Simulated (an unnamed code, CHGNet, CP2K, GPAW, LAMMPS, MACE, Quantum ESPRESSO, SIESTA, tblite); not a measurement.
## Glassy 85GeO2-15Li2O (mol %) (78 atoms) in CP2K

Wanted: CP2K inputs and outputs for glassy 85GeO2-15Li2O (mol %) (78 atoms), checked against a plane-wave reference.

Calculated with CP2K 2026.2; the method is named at each step.

## Step 1: The starting structure

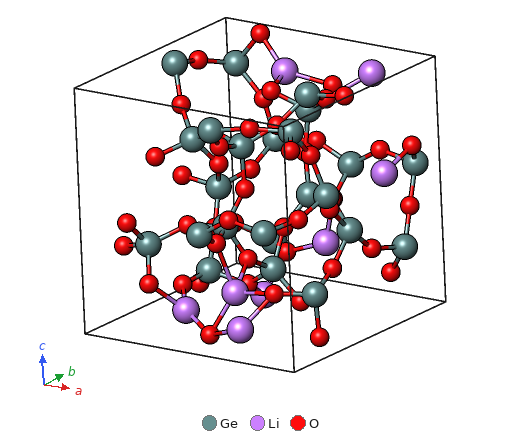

The cell as given, slightly off an axis (germanium teal, lithium purple, oxygen red). Some periodic images of atoms are drawn too.

The cell holds 78 atoms: 22 Ge, 8 Li and 48 O. Its edges and angles: a = 10.316 Å, b = 10.316 Å, c = 10.316 Å, α = 90.0°, β = 90.0°, γ = 90.0°. 78 atoms (22 Ge, 8 Li, 48 O) placed at random at 3.6 g/cm³, melted at 4000 K for 10 ps at fixed volume with the Morse and Coulomb pair potential with partial charges (Pedone, Malavasi, Menziani, Cormack and Segre, J. Phys. Chem. B 110, 11780 (2006)). Quenched from 4000 K to 300 K at 10 K/ps and fixed volume, held 10 ps at zero pressure.

The yardstick, on the same geometry:

- method: Kohn-Sham DFT, PBE, SSSP efficiency 1.3.0 pseudopotentials, plane waves (Quantum ESPRESSO 7.5); sssp-pbe-1.3.0-efficiency, cutoffs 60/480 Ry, Γ point
- r.m.s. force component: 1.172 eV/Å
- longest force: 4.79 eV/Å
- pressure: 6.418 GPa
- gap (highest filled to lowest empty level): 1.029 eV
- time: 2.1 min on 4 MPI ranks of Arm Neoverse V2, shared host
- CPU time: 8.5 min

## Step 2: PBE, DZVP-MOLOPT-SR, 600/50 Ry, diagonalisation

Method: Kohn-Sham DFT, PBE, GTH-PBE pseudopotentials, Gaussian and plane waves, DZVP-MOLOPT-SR-GTH, diagonalisation.

input.inp reads:

```
&GLOBAL
  PROJECT cell
  RUN_TYPE ENERGY_FORCE
  PRINT_LEVEL LOW
&END GLOBAL
&FORCE_EVAL
  METHOD QS
  STRESS_TENSOR ANALYTICAL
  &DFT
    BASIS_SET_FILE_NAME BASIS_MOLOPT
    POTENTIAL_FILE_NAME GTH_POTENTIALS
    &MGRID
      CUTOFF 600
      REL_CUTOFF 50
      NGRIDS 5
    &END MGRID
    &QS
      EPS_DEFAULT 1.0E-12
    &END QS
    &SCF
      SCF_GUESS ATOMIC
      EPS_SCF 1.0E-06
      MAX_SCF 200
      ADDED_MOS 14
      &DIAGONALIZATION
        ALGORITHM STANDARD
      &END DIAGONALIZATION
      &SMEAR ON
        METHOD FERMI_DIRAC
        ELECTRONIC_TEMPERATURE [K] 580
      &END SMEAR
      &MIXING
        METHOD BROYDEN_MIXING
        ALPHA 0.3
        NBROYDEN 8
      &END MIXING
      &PRINT
        &RESTART OFF
        &END RESTART
      &END PRINT
    &END SCF
    &XC
      &XC_FUNCTIONAL PBE
      &END XC_FUNCTIONAL
    &END XC
    &PRINT
      &MULLIKEN ON
      &END MULLIKEN
      &LOWDIN ON
      &END LOWDIN
      &HIRSHFELD ON
      &END HIRSHFELD
      &MO ON
        EIGENVALUES T
        OCCUPATION_NUMBERS T
        MO_INDEX_RANGE 189 212
        &EACH
          QS_SCF 0
        &END EACH
        ADD_LAST NUMERIC
      &END MO
    &END PRINT
  &END DFT
  &SUBSYS
    &CELL
      A 10.31597 0.00000 0.00000
      B 0.00000 10.31597 0.00000
      C 0.00000 0.00000 10.31597
    &END CELL
    &TOPOLOGY
      COORD_FILE_NAME structure.xyz
      COORD_FILE_FORMAT XYZ
    &END TOPOLOGY
    &KIND Ge
      BASIS_SET DZVP-MOLOPT-SR-GTH-q4
      POTENTIAL GTH-PBE-q4
    &END KIND
    &KIND Li
      BASIS_SET DZVP-MOLOPT-SR-GTH-q3
      POTENTIAL GTH-PBE-q3
    &END KIND
    &KIND O
      BASIS_SET DZVP-MOLOPT-SR-GTH-q6
      POTENTIAL GTH-PBE-q6
    &END KIND
  &END SUBSYS
  &PRINT
    &FORCES ON
    &END FORCES
    &STRESS_TENSOR ON
    &END STRESS_TENSOR
  &END PRINT
&END FORCE_EVAL
```

structure.xyz reads:

```xyz
78

Ge 6.11985 7.14701 4.75515
Ge 9.15934 5.67275 4.16105
Ge 5.67007 7.94588 8.03067
Ge 2.05473 6.58066 4.61320
Ge 2.02637 1.77517 3.56664
Ge 0.33578 6.32678 9.59674
Ge 5.91611 10.29513 5.08505
Ge 2.46830 5.14808 1.57731
Ge 4.92619 3.07168 4.40347
Ge 2.65719 9.71909 5.82574
Ge 9.10776 0.00279 5.64737
Ge 9.95295 3.14524 6.45708
Ge 5.99337 0.93040 9.21474
Ge 2.45448 9.57962 1.53708
Ge 5.55257 5.28467 2.08290
Ge 9.22433 1.94435 9.37381
Ge 9.39940 2.84009 2.31263
Ge 9.57343 8.73907 2.65079
Ge 7.41615 5.58806 9.59530
Ge 0.94113 9.59251 8.75774
Ge 5.33418 3.81959 7.62649
Ge 2.25383 4.72482 7.16506
Li 3.57386 9.29820 8.91939
Li 8.51274 8.46601 9.85206
Li 3.56190 2.02688 0.97775
Li 6.07394 1.98675 2.12602
Li 3.69745 7.09223 0.19074
Li 9.65472 7.47836 6.11036
Li 5.53049 8.91320 2.14748
Li 7.38170 0.46597 1.19480
O 4.12257 5.48799 1.16962
O 5.47613 6.21279 3.54921
O 9.14614 4.42411 2.91839
O 1.30095 3.45523 6.65019
O 6.01927 8.87122 4.06810
O 5.64500 1.44712 4.26669
O 2.50946 8.15931 4.97106
O 3.83630 8.53028 1.60052
O 2.69783 0.79123 2.29355
O 9.56352 2.80708 0.55170
O 2.16604 9.69185 7.43843
O 1.11928 5.58238 8.20182
O 5.72165 7.54324 6.36660
O 6.57365 4.59453 8.47519
O 6.72220 5.46726 0.84147
O 5.48510 3.72489 2.94026
O 5.46798 2.17007 8.09659
O 2.36917 3.48061 1.45259
O 4.39285 10.11017 5.90094
O 8.51841 9.15429 1.29383
O 5.66285 9.64378 8.56989
O 9.66844 1.59021 5.86143
O 4.26390 7.40357 8.74825
O 2.39496 5.77375 3.19135
O 0.98920 8.94663 2.24506
O 10.21652 0.53674 9.13881
[... 18 atom lines left out ...]
O 3.69662 4.19932 7.90317
O 2.73889 5.74331 5.92044
O 0.24201 8.03284 9.23568
O 7.70737 1.23606 9.47811
```

On the command line:

```bash
$ OMP_NUM_THREADS=2 cp2k.psmp -i input.inp > output.txt
```

Numbers of over 12 decimals in the logs are rounded to 6 here.

The log of the run:

```text
CP2K| version string:                                       CP2K version 2026.2
 CP2K| Input file name                                                 input.inp
 GLOBAL| Basis set file name                                        BASIS_MOLOPT
 GLOBAL| Potential file name                                      GTH_POTENTIALS
 GLOBAL| Run type                                                   ENERGY_FORCE
 GLOBAL| Total number of message passing processes                             1
 GLOBAL| Number of threads for this process                                    2
 TOTAL NUMBERS AND MAXIMUM NUMBERS
  Total number of            - Atomic kinds:                                   3
                             - Atoms:                                         78
                             - Shell sets:                                    78
                             - Shells:                                       382
                             - Primitive Cartesian functions:                368
                             - Cartesian basis functions:                   1028
                             - Spherical basis functions:                    958
  Maximum angular momentum of- Orbital basis functions:                        2
                             - Local part of the GTH pseudopotential:          6
                             - Non-local part of the GTH pseudopotential:      4
 SCF PARAMETERS         Density guess:                                    ATOMIC
                        max_scf:                                             200
                        eps_scf:                                        1.00E-06
                        added MOs                                        14    0
                        Mixing method:                            BROYDEN_MIXING
                                                charge density mixing in g-space
                        Smear method:                                FERMI_DIRAC
                        Electronic temperature [K]:                        580.0
                        Electronic temperature [a.u.]:                  1.84E-03
                        Accuracy threshold:                             1.00E-10
 Extrapolation method: initial_guess
 Number of electrons:                                                        400
 Number of occupied orbitals:                                                200
 Number of molecular orbitals:                                               214
 Number of orbital functions:                                                958
 Number of independent orbital functions:                                    958
 SCF WAVEFUNCTION OPTIMIZATION
  Step     Update method      Convergence         Total energy    Change
     1 NoMix/Diag. 0.30E+00    1.57739984      -917.7800269653 -9.18E+02
     2 Broy./Diag. 0.30E+00    0.31337405      -842.2963587242  7.55E+01
     3 Broy./Diag. 0.30E+00    0.10081467      -907.2352772394 -6.49E+01
     4 Broy./Diag. 0.30E+00    0.02465668      -918.1703435103 -1.09E+01
[...]
15 Broy./Diag. 0.30E+00    0.00000360      -916.4577868400 -1.09E-05
    16 Broy./Diag. 0.30E+00    0.00000095      -916.4578217384 -3.49E-05
  *** SCF run converged in    16 steps ***
  Electronic density on regular grids:       -400.0000000000        0.0000000000
  Core density on regular grids:              399.9999999996       -0.0000000004
  Total charge density on r-space grids:       -0.0000000004
  Total charge density g-space grids:          -0.0000000004
  Overlap energy of the core charge distribution:               3.03634e-05
  Self energy of the core charge distribution:              -2227.919015
  Core Hamiltonian energy:                                    622.218697
  Hartree energy:                                             901.454436
  Exchange-correlation energy:                               -212.211950
  Electronic entropic energy:                                  -2.11791e-05
  Fermi energy:                                                 0.099252
  Total energy:                                              -916.457822
  Total energy (extrapolated to T->0):                       -916.457811
 MO| EIGENVALUES AND OCCUPATION NUMBERS
 MO|
 MO|  Index      Eigenvalue [a.u.]        Eigenvalue [eV]             Occupation
 MO|    189               0.043458               1.182564               2.000000
 MO|    190               0.044475               1.210228               2.000000
 MO|    191               0.048144               1.310070               2.000000
[...]
MO|    211               0.240893               6.555021               0.000000
 MO|    212               0.247175               6.725973               0.000000
 MO| Sum:                                                             400.000000
 MO| E(Fermi):            0.099252 a.u.          2.700773 eV
 !-----------------------------------------------------------------------------!
                     Mulliken Population Analysis
 #  Atom  Element  Kind  Atomic population                           Net charge
       1     Ge       1          2.575040                              1.424960
       2     Ge       1          2.600432                              1.399568
       3     Ge       1          2.625702                              1.374298
[...]
# Total charge                            400.000000                 -0.000000
 !-----------------------------------------------------------------------------!
 !-----------------------------------------------------------------------------!
                           Hirshfeld Charges
  #Atom  Element  Kind  Ref Charge     Population                    Net charge
      1       Ge     1       4.000          3.299                         0.701
      2       Ge     1       4.000          3.297                         0.703
      3       Ge     1       4.000          3.309                         0.691
[...]
77       O      3       6.000          6.246                        -0.246
     78       O      3       6.000          6.257                        -0.257
  Total Charge                                                           -0.000
 !-----------------------------------------------------------------------------!
 LOWDIN POPULATION ANALYSIS
 #  Atom  Element  Kind  Atomic population                           Net charge
[...]
77     O        3          6.628551                             -0.628551
      78     O        3          6.608854                             -0.608854
 # Total charge                            400.000000                 -0.000000
 ENERGY| Total FORCE_EVAL ( QS ) energy [hartree]           -916.457859
 FORCES| Atomic forces [hartree/bohr]
 FORCES|   Atom     x               y               z               |f|
 FORCES|      1  6.55248936E-02  5.00679268E-02  1.85463801E-02   8.45238262E-02
 FORCES|      2  1.53919040E-02 -3.79478418E-03 -1.79966012E-03   1.59546191E-02
 FORCES|      3 -4.32600777E-03 -1.18145184E-02  1.29069162E-02   1.80245853E-02
[...]
FORCES|     77 -2.13443930E-02  3.33832378E-03 -1.06725134E-03   2.16302230E-02
 FORCES|     78 -4.17726948E-02 -3.56091163E-02  1.35743338E-02   5.65440512E-02
 FORCES| Sum     1.44525475E-03  6.02085113E-03  2.15506668E-03
 FORCES| Total atomic force                                       6.55619723E-03
 STRESS| Analytical stress tensor [bar]
 STRESS|                        x                   y                   z
 STRESS|      x        8.05718675417E+04   8.61525447820E+03  -6.56990782296E+03
 STRESS|      y        8.61525447820E+03   6.80232129013E+04  -5.18173778720E+03
 STRESS|      z       -6.56990782296E+03  -5.18173778720E+03   6.71780057694E+04
 STRESS| 1/3 Trace                                             7.19243620708E+04
```

Banners, paths, timers and routine set-up lines are dropped from the logs unmarked, and long logs keep their key lines alone; longer cuts are marked.

Numbers from this run, and their distance from the reference:

- r.m.s. force component: 1.18 eV/Å
- r.m.s. difference of force components: 96.89 meV/Å
- longest difference of force vectors: 397.3 meV/Å
- force difference over r.m.s. force: 8.267 %
- slope of forces against the reference's: 1.004
- correlation of force components: 0.9966
- gap (highest filled to lowest empty level): 0.8089 eV
- gap difference: -0.2204 eV
- pressure: 7.192 GPa
- pressure difference: 0.7741 GPa

Length of the force difference by element (eV/Å):

```tsv
element	atoms	mean	most
Ge	22	0.18	0.40
Li	8	0.072	0.14
O	48	0.15	0.33
```

Levels nearest the highest filled one (eV from it): -1.11, -1.08, -0.98, -0.86, -0.76, -0.73, -0.69, -0.56, -0.41, -0.27, -0.15, 0.00, 0.81, 2.29, 2.58, 2.97, 3.09, 3.61, 3.78, 3.91, 4.09, 4.16, 4.26, 4.43.

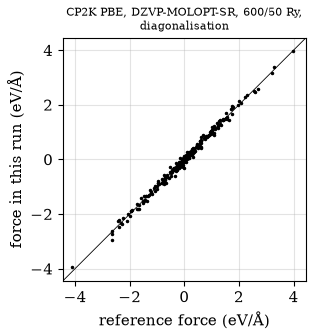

Force components against those of the reference; the line marks equality.

The surroundings of Li23, one of the 8 Li atoms, nearest first, numbered as they follow in the input and with coordinates relative to it.

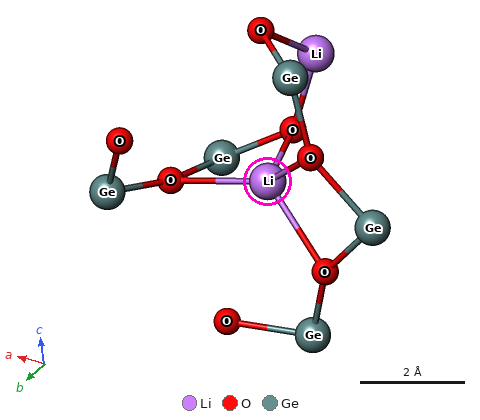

The atoms of the table, within 3.4 Å (arrows a, b, c point along x, y, z); some may hide others; the central atom is ringed.

```tsv
atom	x	y	z	distance (Å)	bonds	Mulliken charge (e)	Fx	Fy	Fz (eV/Å)
Li23	0.00	0.00	0.00	0.00	4	0.55	0.38	-0.23	-0.06
O68	-1.45	0.42	1.23	1.95	3	-0.82	0.81	0.55	-2.73
O53	0.69	-1.89	-0.17	2.02	3	-0.81	-1.86	0.06	0.84
O41	-1.41	0.39	-1.48	2.08	3	-0.77	0.04	-0.16	3.16
O51	2.09	0.35	-0.35	2.15	3	-0.78	-0.20	1.08	0.21
Ge3	2.10	-1.35	-0.89	2.65	4	1.37	-0.22	-0.61	0.66
Ge20	-2.63	0.29	-0.16	2.65	4	1.49	-0.29	-0.58	-0.74
Li27	0.12	-2.21	1.59	2.72	3	0.56	0.37	0.59	-0.24
O38	0.26	-0.77	3.00	3.11	3	-0.86	0.08	0.01	-0.39
Ge13	2.42	1.95	0.30	3.12	4	1.40	0.33	1.19	-0.90
Ge14	-1.12	0.28	2.93	3.15	4	1.41	-0.86	-2.37	1.22
O49	0.82	0.81	-3.02	3.23	2	-0.75	-0.76	-0.11	1.41
Ge10	-0.92	0.42	-3.09	3.25	4	1.46	1.66	-1.34	-2.48
O63	1.75	2.21	1.85	3.37	4	-0.87	-0.16	-0.33	1.51
```

Forces lie 8.3 % from the reference's.

## Step 3: PBE, SZV-MOLOPT-SR, 600/50 Ry, diagonalisation

Method: Kohn-Sham DFT, PBE, GTH-PBE pseudopotentials, Gaussian and plane waves, SZV-MOLOPT-SR-GTH, diagonalisation.

input.inp: that of step 2 with these lines changed.

```diff
@@ -50,4 +50,2 @@
       &END LOWDIN
-      &HIRSHFELD ON
-      &END HIRSHFELD
       &MO ON
@@ -69,8 +67,32 @@
     &END CELL
-    &TOPOLOGY
-      COORD_FILE_NAME structure.xyz
-      COORD_FILE_FORMAT XYZ
-    &END TOPOLOGY
+    &COORD
+      SCALED
+      Ge 0.59324 0.69281 0.46095
+      Ge 0.88788 0.54990 0.40336
+      Ge 0.54964 0.77025 0.77847
+      Ge 0.19918 0.63791 0.44719
+      Ge 0.19643 0.17208 0.34574
+      Ge 0.03255 0.61330 0.93028
+      Ge 0.57349 0.99798 0.49293
+      Ge 0.23927 0.49904 0.15290
+      Ge 0.47753 0.29776 0.42686
+      Ge 0.25758 0.94214 0.56473
+      Ge 0.88288 0.00027 0.54744
+      Ge 0.96481 0.30489 0.62593
+      Ge 0.58098 0.09019 0.89325
+      Ge 0.23793 0.92862 0.14900
+      Ge 0.53825 0.51228 0.20191
+      Ge 0.89418 0.18848 0.90867
+      Ge 0.91115 0.27531 0.22418
+      Ge 0.92802 0.84714 0.25696
+      Ge 0.71890 0.54169 0.93014
+      Ge 0.09123 0.92987 0.84895
+[... 54 atom lines left out ...]
+      O 0.35834 0.40707 0.76611
+      O 0.26550 0.55674 0.57391
+      O 0.02346 0.77868 0.89528
+      O 0.74713 0.11982 0.91878
+    &END COORD
     &KIND Ge
-      BASIS_SET DZVP-MOLOPT-SR-GTH-q4
+      BASIS_SET SZV-MOLOPT-SR-GTH-q4
       POTENTIAL GTH-PBE-q4
@@ -78,3 +100,3 @@
     &KIND Li
-      BASIS_SET DZVP-MOLOPT-SR-GTH-q3
+      BASIS_SET SZV-MOLOPT-SR-GTH-q3
       POTENTIAL GTH-PBE-q3
@@ -82,3 +104,3 @@
     &KIND O
-      BASIS_SET DZVP-MOLOPT-SR-GTH-q6
+      BASIS_SET SZV-MOLOPT-SR-GTH-q6
       POTENTIAL GTH-PBE-q6
```

On the command line:

```bash
$ OMP_NUM_THREADS=1 cp2k.psmp -i input.inp > output.txt
```

The log of the run:

```text
CP2K| version string:                                       CP2K version 2026.2
 CP2K| Input file name                                                 input.inp
 GLOBAL| Basis set file name                                        BASIS_MOLOPT
 GLOBAL| Potential file name                                      GTH_POTENTIALS
[... lines left out ...]
 Number of electrons:                                                        400
[... lines left out ...]
  Step     Update method    Convergence         Total energy    Change
[... lines left out ...]
  *** SCF run converged in    22 steps ***
[... lines left out ...]
  Fermi energy:                                                 0.157762
  Total energy:                                              -913.131187
  Total energy (extrapolated to T->0):                       -913.130331
[... lines left out ...]
 MO| E(Fermi):            0.157762 a.u.          4.292909 eV
[... lines left out ...]
 ENERGY| Total FORCE_EVAL ( QS ) energy [hartree]           -913.131187
[... lines left out ...]
 FORCES|      1  6.03343310E-02  5.35352159E-02  2.81647750E-02   8.54371429E-02
 FORCES|      2  1.36577949E-02 -1.36719615E-02  4.44709642E-04   1.93301749E-02
 FORCES|      3 -6.13865326E-03 -8.46440534E-03  2.90526113E-05   1.04561018E-02
[...]
FORCES|     77 -3.00171697E-02  4.49778598E-03  1.23349949E-03   3.03773283E-02
 FORCES|     78 -4.45507560E-02 -3.96538220E-02  2.02086654E-02   6.29728959E-02
 FORCES| Sum     4.11690547E-03  7.57899197E-03  3.21283043E-03
 FORCES| Total atomic force                                       9.20392901E-03
 STRESS| Analytical stress tensor [bar]
 STRESS|                        x                   y                   z
 STRESS|      x        1.80009846666E+05   8.43360432928E+03  -1.78101018638E+03
 STRESS|      y        8.43360432928E+03   1.62715683357E+05  -1.38786962769E+03
 STRESS|      z       -1.78101018638E+03  -1.38786962769E+03   1.63620255847E+05
 STRESS| 1/3 Trace                                             1.68781928624E+05
```

Numbers from this run, and their distance from the reference:

```yaml
r_m_s_force_component: 1.436 eV/Å
r_m_s_difference_of_force_components: 379.3 meV/Å
longest_difference_of_force_vectors: 1461 meV/Å
force_difference_over_r_m_s_force: 32.36 %
slope_of_forces_against_the_reference_s: 1.198
correlation_of_force_components: 0.978
pressure: 16.88 GPa
pressure_difference: 10.46 GPa
```

This is a coarse setting, run to see what it loses.

Against the first run (8.3 %), the force difference from the reference is 32 %, with 296 basis functions against 958: the smaller basis costs accuracy.

[end of part 1 of 3]

[Also dropped from logs without a mark: logging warnings of Python, and SIESTA's first energy breakdown and zero terms.]

[Logs are printed without paths, hosts, clocks, repeated set-up lines and the standing remarks that a program may print on its own settings, such as how far it seeks lower states.]

[Hosts, paths, dates, database ids (printed as entryN), source tags and the programs' standing remarks are cut or masked in the printed files.]
